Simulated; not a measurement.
# Geometry relaxation, with input and output: GeH$_{7}$O (charge +1)

System: GeH$_{7}$O, charge +1.
Method: RKS PBE-D4/def2-SVP.

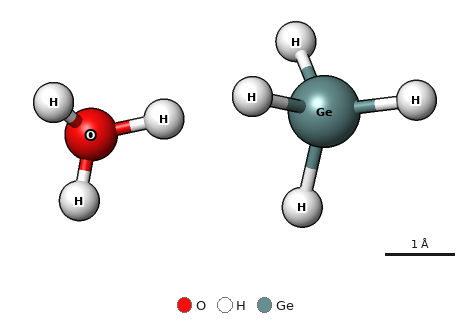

*The structure as given in the input (ball-and-stick view, seen at a tilt). Sticks mark near contacts.*

Bond lengths as drawn: Ge–H 1.48 to 1.59 Å and H–O 0.98 to 1.09 Å.

**The input**
```yaml
crystal:
  periodic: [false, false, false]
  atoms:
    - {symbol: O, position_ang: [0.246800, -0.156600, -1.909300]}
    - {symbol: H, position_ang: [0.632000, 0.456600, -2.563700]}
    - {symbol: H, position_ang: [-0.592500, -0.531900, -2.241600]}
    - {symbol: H, position_ang: [0.130200, 0.292600, -0.926900]}
    - {symbol: Ge, position_ang: [-0.087800, -0.053100, 1.632600]}
    - {symbol: H, position_ang: [-0.486900, 0.897200, 2.690600]}
    - {symbol: H, position_ang: [1.249500, -0.676900, 1.772000]}
    - {symbol: H, position_ang: [0.056100, 0.799000, 0.298100]}
    - {symbol: H, position_ang: [-1.147400, -1.026900, 1.248200]}
basis:
  gaussian: {orbitals: def2-SVP}
total_charge: 1
hamiltonian: {xc: pbe, dispersion: d4}
relax: {f_tol: 0.03, max_steps: 250}
```

Run as:
```bash
dft run in.yaml --threads 4 --pin off --events-out ev --progress --plain --max-ram 9574MiB
```

**Output**
```
Functional definition: PBE
  name "PBE"
  cite "Perdew, Burke & Ernzerhof, Phys. Rev. Lett. 77, 3865 (1996) doi:10.1103/PhysRevLett.77.3865"
  parent pbe
  parameter kappa = 0.804
  parameter beta = 0.06672455060314922
  exchange = pbe_x(kappa = kappa, mu = beta*pi^2/3)
  correlation = pbe_c(beta = beta)
900 factors; their error is unknown
mean field evaluation 1: about -58641.0974 eV, gradient 7.6e1 eV
mean field evaluation 2: about -58622.4556 eV, gradient 1.2e2 eV
mean field evaluation 4: about -58650.7013 eV, gradient 2.9e0 eV
mean field evaluation 8: about -58650.7343 eV, gradient 3.3e-2 eV
mean field evaluation 16: about -58650.6910 eV, gradient 3.9e-5 eV
mean field -58650.69097647 eV, -2155.3731385191 hartree, gradient 3.9e-5 eV, S^2 0.000000; 0 other end points of the search recorded, 0 dependent functions left out
the calculation of the forces begins
reference -58650.69101029 eV, -2155.3731397620 hartree; 23, 23 occupied and 58, 58 virtual orbitals, 900 factors
relax step   1: F+E_penalty+E_count = -58650.75988754 eV  Δ(F+E_penalty+E_count) = +0.000e0 eV  max|allowed force component| = 9.662e-1 eV/Å  Δτ_max = 0.0000 Å  (24 SCF iters, accepted)
these checks for a lower state are left out or cut short: starts, cluster_reference, orbital_swaps, neighbouring_geometries, increment
900 factors; their error is unknown
mean field -58650.69660686 eV, -2155.3733454323 hartree, gradient 6.8e-6 eV, S^2 0.000000; 0 other end points of the search recorded, 0 dependent functions left out
[... from here on the field's lines of each further geometry are left out, up to the last ...]
relax step   2: F+E_penalty+E_count = -58650.77095943 eV  Δ(F+E_penalty+E_count) = -1.107e-2 eV  max|allowed force component| = 1.424e0 eV/Å  Δτ_max = 0.1944 Å  (27 SCF iters, accepted)
relax step   3: F+E_penalty+E_count = -58650.90301168 eV  Δ(F+E_penalty+E_count) = -1.321e-1 eV  max|allowed force component| = 4.693e-1 eV/Å  Δτ_max = 0.1246 Å  (28 SCF iters, accepted)
relax step   4: F+E_penalty+E_count = -58650.89252350 eV  Δ(F+E_penalty+E_count) = +1.049e-2 eV  max|allowed force component| = 5.852e-1 eV/Å  Δτ_max = 0.1874 Å  (26 SCF iters, rejected (line search))
relax step   5: F+E_penalty+E_count = -58650.91820189 eV  Δ(F+E_penalty+E_count) = -1.519e-2 eV  max|allowed force component| = 1.459e-1 eV/Å  Δτ_max = 0.0925 Å  (27 SCF iters, accepted)
relax step   6: F+E_penalty+E_count = -58650.92371545 eV  Δ(F+E_penalty+E_count) = -5.514e-3 eV  max|allowed force component| = 2.633e-2 eV/Å  Δτ_max = 0.1000 Å  (27 SCF iters, accepted)
relax step   7: F+E_penalty+E_count = -58650.92267002 eV  Δ(F+E_penalty+E_count) = +1.045e-3 eV  max|allowed force component| = 4.235e-1 eV/Å  Δτ_max = 0.1486 Å  (26 SCF iters, rejected (line search))
relax step   8: F+E_penalty+E_count = -58650.92664936 eV  Δ(F+E_penalty+E_count) = -2.934e-3 eV  max|allowed force component| = 2.626e-2 eV/Å  Δτ_max = 0.0727 Å  (26 SCF iters, accepted)
relax step   9: F+E_penalty+E_count = -58650.92803715 eV  Δ(F+E_penalty+E_count) = -1.388e-3 eV  max|allowed force component| = 1.061e-1 eV/Å  Δτ_max = 0.0731 Å  (27 SCF iters, accepted)
relax step  10: F+E_penalty+E_count = -58650.92753379 eV  Δ(F+E_penalty+E_count) = +5.034e-4 eV  max|allowed force component| = 2.062e-1 eV/Å  Δτ_max = 0.0921 Å  (25 SCF iters, rejected (line search))
relax step  11: F+E_penalty+E_count = -58650.92921107 eV  Δ(F+E_penalty+E_count) = -1.174e-3 eV  max|allowed force component| = 8.553e-3 eV/Å  Δτ_max = 0.0445 Å  (25 SCF iters, accepted)
relax step  12: F+E_penalty+E_count = -58650.92952112 eV  Δ(F+E_penalty+E_count) = -3.100e-4 eV  max|allowed force component| = 5.385e-2 eV/Å  Δτ_max = 0.0555 Å  (26 SCF iters, accepted)
relax step  13: F+E_penalty+E_count = -58650.92963079 eV  Δ(F+E_penalty+E_count) = -1.097e-4 eV  max|allowed force component| = 4.057e-2 eV/Å  Δτ_max = 0.0106 Å  (26 SCF iters, accepted)
the calculation of the forces begins
reference -58650.86095174 eV, -2155.3793849949 hartree; 23, 23 occupied and 58, 58 virtual orbitals, 900 factors
relax step  14: F+E_penalty+E_count = -58650.92966106 eV  Δ(F+E_penalty+E_count) = -3.027e-5 eV  max|allowed force component| = 1.125e-2 eV/Å  Δτ_max = 0.0078 Å  (26 SCF iters, accepted)
```

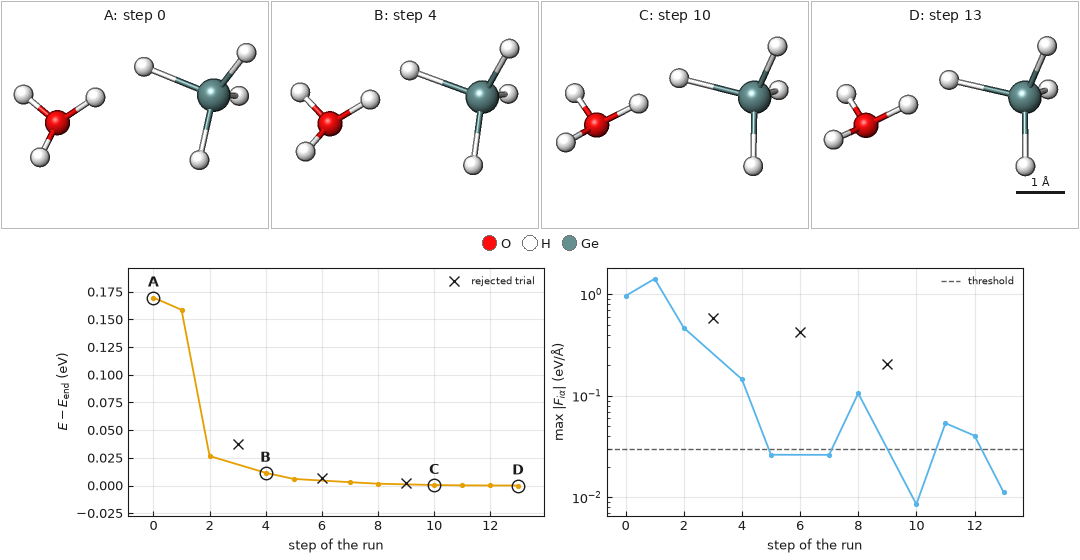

*Frames of the relaxation (ball-and-stick view, seen at a tilt) above the curves, on which the letters mark them (the first geometry is step 0 here and step 1 in the log).*

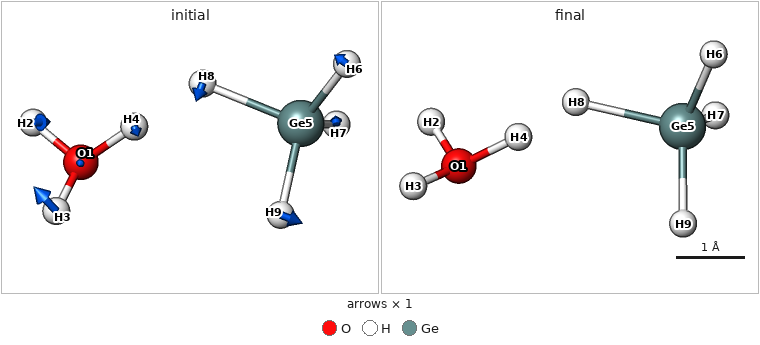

*Before (left) and after (right) the relaxation, at one scale (ball-and-stick view, seen at a tilt). The blue arrows give the displacements, at true length.*

H3 moves most after the best rigid fit: 0.53 Å. By element the largest moves are H 0.53 Å, O 0.09 Å, Ge 0.06 Å. Among the contacts that change: Ge5–H6 1.477 → 1.536 Å, Ge5–H9 1.490 → 1.538 Å, Ge5–H8 1.590 → 1.633 Å, O1–H4 1.087 → 1.115 Å. Among the angles that change: H6–Ge5–H8 106.3° → 100.1°, H8–Ge5–H9 101.4° → 103.6°. After 13 geometry steps the energy has fallen by 0.170 eV. The largest force component goes from 0.97 to 0.011 eV/Å. The line search rejected the trial steps at points 3, 6, 9 (counted from 0) and went back. (Atoms are counted from 1 in the order of the input.)

```
900 factors; their error is unknown
mean field -58650.86091698 eV, -2155.3793837176 hartree, gradient 2.6e-5 eV, S^2 0.000000; 1 other end points of the search recorded, 0 dependent functions left out
the calculation of the forces begins
reference -58650.86095174 eV, -2155.3793849949 hartree; 23, 23 occupied and 58, 58 virtual orbitals, 900 factors
Total energy: -58650.92969582 eV, -2155.3819112932 hartree
Atom 0 at     0.166222    -0.175254    -1.932576 Å, force     0.001282    -0.006952    -0.011252 eV/Å
Atom 1 at     0.898704     0.322394    -2.368102 Å, force     0.001064     0.001143     0.002511 eV/Å
Atom 2 at    -0.658743    -0.050602    -2.459592 Å, force    -0.001474     0.000960     0.001712 eV/Å
Atom 3 at     0.023944     0.161386    -0.879388 Å, force    -0.000380     0.005147     0.006917 eV/Å
Atom 4 at    -0.080221    -0.111186     1.642660 Å, force    -0.001733    -0.001364    -0.000865 eV/Å
Atom 5 at    -0.479334     1.076250     2.532329 Å, force     0.000696    -0.000273     0.000166 eV/Å
Atom 6 at     1.380519    -0.578354     1.756291 Å, force     0.000348     0.000723     0.000363 eV/Å
Atom 7 at    -0.137429     0.600542     0.174338 Å, force     0.000099     0.000916    -0.000779 eV/Å
Atom 8 at    -1.113662    -1.245177     1.534039 Å, force     0.000099    -0.000300     0.001226 eV/Å
Dipole moment:     0.044990     0.256494    -1.660807 e Å
```

**Trajectory as extended XYZ (Å, eV, eV/Å), 14 frames, from step=1 to step=14**
```
9
Properties=species:S:1:pos:R:3:forces:R:3 step=1 energy=-58650.75989
O     0.2468   -0.1566   -1.9093    0.1402  -0.0224   0.9059
H     0.6320    0.4566   -2.5637    0.1911   0.3651  -0.3258
H    -0.5925   -0.5319   -2.2416   -0.3897  -0.1225  -0.1631
H     0.1302    0.2926   -0.9269    0.0396  -0.0946  -0.0057
Ge   -0.0878   -0.0531    1.6326    0.0140  -0.0422  -0.4815
H    -0.4869    0.8972    2.6906   -0.2842   0.8225   0.7071
H     1.2495   -0.6769    1.7720    0.9662  -0.4445   0.1551
H     0.0561    0.7990    0.2981    0.0379   0.2296  -0.6197
H    -1.1474   -1.0269    1.2482   -0.7151  -0.6911  -0.1723
9
Properties=species:S:1:pos:R:3:forces:R:3 step=2 energy=-58650.77096
O     0.2334   -0.1515   -1.7537    0.1487  -0.7164  -1.4245
H     0.6341    0.5012   -2.3744   -0.0357  -0.0187  -0.0247
H    -0.6213   -0.4860   -2.1138    0.0337   0.0544  -0.0944
H     0.1323    0.2310   -0.7452   -0.0502   0.1835   0.2021
Ge   -0.0789   -0.0678    1.4865   -0.0264  -0.1199   0.3654
H    -0.4815    0.9727    2.5256   -0.0497   0.2143   0.0312
H     1.2986   -0.6933    1.6860    0.2000  -0.0519  -0.0375
H     0.0556    0.7881    0.1160   -0.1100   0.5399   1.0808
H    -1.1724   -1.0944    1.1729   -0.1104  -0.0853  -0.0984
9
Properties=species:S:1:pos:R:3:forces:R:3 step=3 energy=-58650.90301
O     0.2222   -0.1587   -1.8263    0.0204  -0.2681  -0.4693
H     0.6919    0.4672   -2.4287   -0.0620  -0.0206   0.0397
H    -0.6349   -0.4388   -2.2283    0.0568   0.0678  -0.0369
H     0.0929    0.2412   -0.8138    0.0267   0.1705   0.2117
Ge   -0.0759   -0.0866    1.5726   -0.0278  -0.0256  -0.0103
H    -0.4869    1.0052    2.5664   -0.0116   0.0307   0.0274
H     1.3280   -0.6846    1.7345    0.0380  -0.0069   0.0206
H     0.0281    0.7725    0.1952   -0.0163   0.0943   0.1645
H    -1.1653   -1.1174    1.2285   -0.0241  -0.0420   0.0525
9
Properties=species:S:1:pos:R:3:forces:R:3 step=4 energy=-58650.89252 accepted=F
O     0.2376   -0.2203   -1.8637   -0.1186   0.4832   0.0187
H     0.7502    0.4382   -2.3917    0.2710  -0.0522   0.0468
H    -0.6169   -0.3009   -2.3539   -0.1223  -0.1726   0.1955
H     0.0713    0.2294   -0.8202   -0.0388  -0.2430  -0.2265
Ge   -0.0854   -0.0890    1.5721    0.0093  -0.1688   0.5852
H    -0.4514    1.0277    2.5746    0.0275  -0.0526  -0.1372
H     1.3419   -0.6538    1.7097   -0.0413   0.0439  -0.0683
H    -0.0767    0.7336    0.1915    0.0054   0.1369  -0.3552
H    -1.1706   -1.1649    1.3816    0.0078   0.0251  -0.0590
9
Properties=species:S:1:pos:R:3:forces:R:3 step=5 energy=-58650.91820
O     0.2228   -0.1801   -1.8567   -0.0625   0.0141  -0.1459
H     0.7241    0.4446   -2.4347    0.0139  -0.0290   0.0344
H    -0.6507   -0.3650   -2.2818    0.0697   0.0225   0.0609
H     0.0999    0.2355   -0.8292   -0.0187   0.0090   0.0203
Ge   -0.0818   -0.0936    1.5889    0.0082  -0.0280   0.0761
H    -0.4892    1.0174    2.5697    0.0076  -0.0137  -0.0136
H     1.3381   -0.6643    1.7424   -0.0147   0.0079   0.0143
H     0.0011    0.7558    0.2035   -0.0136   0.0124  -0.0625
H    -1.1643   -1.1504    1.2979    0.0101   0.0048   0.0158
9
Properties=species:S:1:pos:R:3:forces:R:3 step=6 energy=-58650.92371
O     0.2063   -0.1837   -1.8738   -0.0040   0.0259  -0.0263
H     0.7816    0.4081   -2.4152    0.0047  -0.0165   0.0022
H    -0.6651   -0.2772   -2.3274    0.0070   0.0091  -0.0041
H     0.0801    0.2209   -0.8371   -0.0058  -0.0146   0.0012
Ge   -0.0801   -0.1021    1.6038    0.0017   0.0166  -0.0002
H    -0.4867    1.0326    2.5549   -0.0011   0.0026   0.0139
H     1.3528   -0.6389    1.7473    0.0030  -0.0026   0.0084
H    -0.0386    0.7196    0.1923   -0.0048  -0.0082  -0.0090
H    -1.1503   -1.1793    1.3551   -0.0006  -0.0122   0.0139
9
Properties=species:S:1:pos:R:3:forces:R:3 step=7 energy=-58650.92267 accepted=F
O     0.1819   -0.1880   -1.9061   -0.1062   0.2444  -0.3056
H     0.8614    0.3578   -2.3893   -0.3253  -0.2336   0.1745
H    -0.6801   -0.1521   -2.4063    0.4235   0.0142   0.1938
H     0.0483    0.1859   -0.8541    0.0106  -0.0172  -0.0831
Ge   -0.0804   -0.1007    1.6250   -0.0047  -0.0372  -0.0532
H    -0.4854    1.0485    2.5590   -0.0065   0.0282  -0.0144
H     1.3672   -0.6014    1.7532    0.0138   0.0063  -0.0004
H    -0.0870    0.6668    0.1743   -0.0117  -0.0247   0.0857
H    -1.1258   -1.2167    1.4443    0.0066   0.0195   0.0027
9
Properties=species:S:1:pos:R:3:forces:R:3 step=8 energy=-58650.92665
O     0.1977   -0.1799   -1.8977   -0.0136   0.0263   0.0097
H     0.8135    0.3982   -2.4088   -0.0116  -0.0185   0.0060
H    -0.6673   -0.2195   -2.3717    0.0236   0.0116  -0.0007
H     0.0664    0.2009   -0.8517    0.0038  -0.0129  -0.0231
Ge   -0.0799   -0.1048    1.6193   -0.0128   0.0027  -0.0166
H    -0.4830    1.0487    2.5499    0.0009   0.0044   0.0019
H     1.3590   -0.6264    1.7619    0.0038   0.0036  -0.0011
H    -0.0628    0.6817    0.1842   -0.0037  -0.0227   0.0172
H    -1.1435   -1.1989    1.4146    0.0096   0.0055   0.0069
9
Properties=species:S:1:pos:R:3:forces:R:3 step=9 energy=-58650.92804
O     0.1863   -0.1788   -1.9119   -0.0290   0.0656  -0.0752
H     0.8480    0.3757   -2.3944   -0.0704  -0.0600   0.0394
H    -0.6696   -0.1558   -2.4076    0.1061   0.0097   0.0522
H     0.0530    0.1843   -0.8604   -0.0073  -0.0131  -0.0206
Ge   -0.0813   -0.1099    1.6329   -0.0026   0.0146  -0.0412
H    -0.4808    1.0643    2.5402   -0.0002  -0.0129   0.0025
H     1.3685   -0.6063    1.7600   -0.0078  -0.0061   0.0130
H    -0.0883    0.6447    0.1810   -0.0069  -0.0085   0.0118
H    -1.1360   -1.2182    1.4602    0.0180   0.0108   0.0182
9
Properties=species:S:1:pos:R:3:forces:R:3 step=10 energy=-58650.92753 accepted=F
O     0.1683   -0.1779   -1.9315   -0.0388   0.1345  -0.1652
H     0.8884    0.3377   -2.3776   -0.1664  -0.1108   0.0815
H    -0.6684   -0.0769   -2.4551    0.2062  -0.0109   0.1202
H     0.0284    0.1680   -0.8765    0.0056  -0.0184  -0.0514
Ge   -0.0770   -0.1072    1.6362   -0.0357  -0.0374   0.0401
H    -0.4820    1.0690    2.5389    0.0021   0.0115  -0.0248
H     1.3767   -0.5896    1.7774    0.0034   0.0179  -0.0350
H    -0.1194    0.6161    0.1693    0.0072  -0.0142   0.0539
H    -1.1150   -1.2391    1.5189    0.0165   0.0277  -0.0193
9
Properties=species:S:1:pos:R:3:forces:R:3 step=11 energy=-58650.92921
O     0.1792   -0.1763   -1.9207   -0.0002  -0.0021  -0.0086
H     0.8665    0.3576   -2.3860    0.0027  -0.0021   0.0042
H    -0.6649   -0.1168   -2.4285   -0.0003   0.0034   0.0013
H     0.0419    0.1746   -0.8693   -0.0011   0.0017  -0.0038
Ge   -0.0805   -0.1094    1.6352    0.0009   0.0013  -0.0020
H    -0.4798    1.0681    2.5378    0.0001   0.0004  -0.0001
H     1.3720   -0.5977    1.7623   -0.0010   0.0016  -0.0005
H    -0.1076    0.6279    0.1775   -0.0024  -0.0037   0.0067
H    -1.1269   -1.2279    1.4918    0.0012  -0.0006   0.0028
9
Properties=species:S:1:pos:R:3:forces:R:3 step=12 energy=-58650.92952
O     0.1702   -0.1748   -1.9320   -0.0107   0.0273  -0.0538
H     0.8913    0.3348   -2.3755   -0.0392  -0.0259   0.0280
H    -0.6614   -0.0682   -2.4550    0.0506  -0.0026   0.0361
H     0.0292    0.1636   -0.8790   -0.0019   0.0061   0.0017
Ge   -0.0806   -0.1111    1.6433   -0.0011  -0.0034  -0.0080
H    -0.4790    1.0756    2.5343    0.0004  -0.0008   0.0016
H     1.3781   -0.5839    1.7601   -0.0021   0.0004   0.0024
H    -0.1295    0.6050    0.1766   -0.0002  -0.0044  -0.0109
H    -1.1183   -1.2410    1.5272    0.0042   0.0033   0.0031
9
Properties=species:S:1:pos:R:3:forces:R:3 step=13 energy=-58650.92963
O     0.1680   -0.1747   -1.9318   -0.0013   0.0021  -0.0406
H     0.8957    0.3276   -2.3710   -0.0132  -0.0085   0.0119
H    -0.6598   -0.0580   -2.4572    0.0173  -0.0007   0.0144
H     0.0262    0.1629   -0.8793   -0.0018   0.0051   0.0099
Ge   -0.0805   -0.1112    1.6421   -0.0012  -0.0025   0.0029
H    -0.4787    1.0757    2.5328   -0.0006   0.0007  -0.0008
H     1.3793   -0.5805    1.7583   -0.0001   0.0000  -0.0016
H    -0.1344    0.6019    0.1743   -0.0011   0.0019   0.0040
H    -1.1158   -1.2437    1.5319    0.0021   0.0019  -0.0003
9
Properties=species:S:1:pos:R:3:forces:R:3 step=14 energy=-58650.92966
O     0.1662   -0.1753   -1.9326    0.0013  -0.0070  -0.0113
H     0.8987    0.3224   -2.3681    0.0011   0.0011   0.0025
H    -0.6587   -0.0506   -2.4596   -0.0015   0.0010   0.0017
H     0.0239    0.1614   -0.8794   -0.0004   0.0051   0.0069
Ge   -0.0802   -0.1112    1.6427   -0.0017  -0.0014  -0.0009
H    -0.4793    1.0762    2.5323    0.0007  -0.0003   0.0002
H     1.3805   -0.5784    1.7563    0.0003   0.0007   0.0004
H    -0.1374    0.6005    0.1743    0.0001   0.0009  -0.0008
H    -1.1137   -1.2452    1.5340    0.0001  -0.0003   0.0012
```

**Summary**

| quantity | value |
| --- | --- |
| outcome | converged |
| total energy | −58650.9297 eV |
| mean-field energy | −58650.8610 eV |
| dispersion energy | −0.0687 eV |
| SCF solution under orbital rotations | stable |
| largest force (length of the vector) at the end | 0.013 eV/Å |
| hardware | 4 threads of Arm Neoverse V2, 23 GiB of memory available, shared host |
| wall time | 6.5 s (CPU time 23 s) |
| peak memory | 0.12 GiB |
